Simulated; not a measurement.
# CH₆Si (singlet): inputs that go wrong

3 inputs are run for CH₆Si (singlet) as typed; the log has to tell whether the result can be used and what must change.

Program: an electronic-structure code, Gaussian basis. Level of theory: the settings change from run to run. These are calculated values, not measurements.

9 further runs of the same task are left out: 1 that didn't finish, 8 set aside as unsound or not needed.

### Step 1. What is computed

The geometry is a PBE0/def2-TZVP stationary point (not a proven minimum).

8 atoms, charge 0, spin multiplicity 1.

Atoms are counted from 1 here; the program's logs count them from 0.

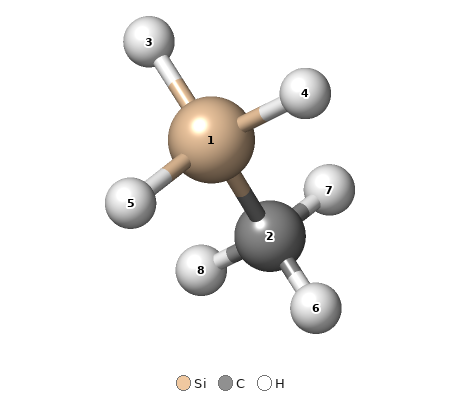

The structure; silicon light orange, carbon grey, hydrogen white; atoms are numbered from 1 in the order of the file.

### Step 2. Try 1

The input, in.yaml:

```yaml
crystal:
  periodic: [false, false, false]
  atoms:
    - {symbol: Si, position_ang: [-0.600578, -0.002766, 0.000384]}
    - {symbol: C, position_ang: [1.270622, 0.005851, -0.000813]}
    - {symbol: H, position_ang: [-1.133652, 1.386628, 0.006024]}
    - {symbol: H, position_ang: [-1.123250, -0.705689, 1.203433]}
    - {symbol: H, position_ang: [-1.124835, -0.696512, -1.207293]}
    - {symbol: H, position_ang: [1.663221, -1.013334, -0.004951]}
    - {symbol: H, position_ang: [1.656753, 0.514757, 0.885080]}
    - {symbol: H, position_ang: [1.655591, 0.521489, -0.883312]}
basis:
  gaussian: {orbitals: "6-31++G**", fitting: {mean_field: def2-universal-jkfit}, point_charges: [{charge: 1.00, position_ang: [6.600, 0.914, 0.971]}]}
correlation: {active_space: {ras: {orbitals: [7, 0, 65], electrons: 14, max_holes: 2, max_particles: 2}, fixed_orbitals: true}}
scf: {lower_state_search: off}
output: {forces: true}
```

Command:

```console
$ dft run in.yaml --threads 1 --pin off --events-out ev --progress --plain --max-ram 2393MiB
```

The log of the run:

```text
Functional definition: HF
  name "HF"
  cite "Fock, Z. Phys. 61, 126 (1930) doi:10.1007/BF01340294"
  parent pbe
  exchange = exact_x
  correlation = 0
these checks for a lower state are left out or cut short: starts, cluster_reference, orbital_swaps, neighbouring_geometries, increment
311 factors; integrals over basis functions are off by at most 3.4e-1 eV
mean field evaluation 1: about -8985.3710 eV, gradient 2.7e1 eV
mean field evaluation 2: about -8987.1188 eV, gradient 1.1e1 eV
mean field evaluation 4: about -8987.4638 eV, gradient 2.2e-1 eV
mean field evaluation 8: about -8987.4642 eV, gradient 1.0e-6 eV
mean field -8987.46416404 eV, -330.2832161063 hartree, gradient 1.0e-6 eV, S^2 0.000000; 0 other end points of the search recorded, 0 dependent functions left out
reference -8987.46416404 eV, -330.2832161063 hartree; 13, 13 occupied and 65, 65 virtual orbitals, 311 factors
Error: with vectors over 295296 determinants and the model space of their search the run needs 2.65 GiB of the host's memory, and 2.33 GiB are given
refused for memory
```

Wall time 0.45 s (1 thread of Arm Neoverse V1, shared host).

Diagnosis: The program refused it for memory. The method needs more than --max-ram allows. Cure: a smaller space or basis, or more memory.

### Step 3. Try 2

The input, in.yaml:

```yaml
crystal:
  periodic: [false, false, false]
  atoms:
    - {symbol: Si, position_ang: [-0.600578, -0.002766, 0.000384]}
    - {symbol: C, position_ang: [1.270622, 0.005851, -0.000813]}
    - {symbol: H, position_ang: [-1.133652, 1.386628, 0.006024]}
    - {symbol: H, position_ang: [-1.123250, -0.705689, 1.203433]}
    - {symbol: H, position_ang: [-1.124835, -0.696512, -1.207293]}
    - {symbol: H, position_ang: [1.663221, -1.013334, -0.004951]}
    - {symbol: H, position_ang: [1.656753, 0.514757, 0.885080]}
    - {symbol: H, position_ang: [1.655591, 0.521489, -0.883312]}
basis:
  gaussian: {orbitals: "6-31G*"}
correlation: {method: fic_mrcisd_q, electrons: all, active_space: {window: {electrons: 2, orbitals: 2}, places: [1, 2]}}
```

Same command.

The log of the run:

```text
Error: invalid value for `correlation.active_space`: name one of window, places and ras
```

It took 0.03 s on 1 thread of Arm Neoverse V1, shared host.

**Diagnosis.** The run was refused. The active space is defined twice. Fix: keep one definition.

### Step 4. Try 3

The input, in.yaml:

```yaml
crystal:
  periodic: [false, false, false]
  atoms:
    - {symbol: Si, position_ang: [-0.600578, -0.002766, 0.000384]}
    - {symbol: C, position_ang: [1.270622, 0.005851, -0.000813]}
    - {symbol: H, position_ang: [-1.133652, 1.386628, 0.006024]}
    - {symbol: H, position_ang: [-1.123250, -0.705689, 1.203433]}
    - {symbol: H, position_ang: [-1.124835, -0.696512, -1.207293]}
    - {symbol: H, position_ang: [1.663221, -1.013334, -0.004951]}
    - {symbol: H, position_ang: [1.656753, 0.514757, 0.885080]}
    - {symbol: H, position_ang: [1.655591, 0.521489, -0.883312]}
basis:
  gaussian: {orbitals: cc-pVDZ}
magnetization: {spin_polarized: false, initial_magnetization: 1}
correlation: {method: bccd_t, electrons: outside_noble_gas}
accuracy: high
```

The command is unchanged.

The log of the run:

```text
Error: a molecule whose nuclei and cores have a total charge of 26 cannot have a net charge of 0 together with 1 unpaired electrons
```

Wall time 0.03 s (1 thread of Arm Neoverse V1, shared host).

What is wrong: The run was refused. The number of unpaired electrons doesn't fit the electron count. Cure: make charge and initial_magnetization agree.

### Step 5. How the runs ended

```tsv
try	level	ended	cause	time
1	CISD/6-31++G**	out of memory	the method needs more than --max-ram allows	0.45 s
2	MRCISD+Q(2,2)/6-31G*	refused	the active space is defined twice	0.03 s
3	BCCD(T) on ROHF/cc-pVDZ	refused	the number of unpaired electrons doesn't fit the electron count	0.03 s
```

1 out of memory, 2 refused.
